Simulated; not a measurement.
Consider RbCaH$_{3}$.

```
Rb Ca H
1.0
     4.54030    0.00000   -0.49943
     0.00000    4.54030    0.00000
    -0.49943    0.00000    4.69921
Rb Ca H
1 1 3
Cartesian
  0.0000 0.0000 0.0000
  2.0204 2.2701 2.0999
  -0.2497 2.2701 2.3496
  2.0204 0.0000 2.0999
  2.2701 2.2701 -0.2497
```

Space group P2/m; changed on purpose from its base cell (engineering shear strain xz -0.2200, normal strain along z +0.0350).

These are results of DFT PBE, scalar-relativistic, plane waves, PAW, not measurements.

### What will maps of the valence pseudo-density and electron localisation function show?

Ca–H (2.36 Å): ρ is about 0.19 e/Å³ halfway; the ELF climbs to about 1 towards the hydrogen; a hydride-like H with a filled shell, bound largely ionically.
Rb–H (3.22 Å): ρ at the midpoint is about 0.05 e/Å³; the ELF climbs to about 1 towards the hydrogen.

### Does the calculation give a band gap?

It is gapped, with a Kohn–Sham gap of 2.6 eV on the k-point mesh (the band edges may lie off the mesh, which would make the gap smaller).

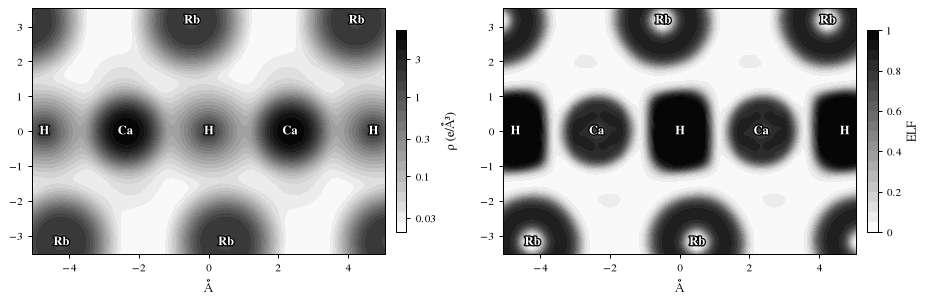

Computed valence pseudo-density and electron localisation function on the (11̄0) plane of the conventional cell, in this order. 

Core electrons are frozen (PAW), and the valence fields are smoothed inside the atomic spheres.

Run time: the PBE single point behind this (5 atoms in its input) took 15 s (wall time) on one thread of Arm Neoverse V1, with a peak memory of 0.42 GiB. The command was `dft run input.yaml --threads 1 --pin off --max-ram 2048MiB --backend cpu --events-out ev --progress --plain --runs-dir out`. The host was shared, so the time is rough. The program was a development build.
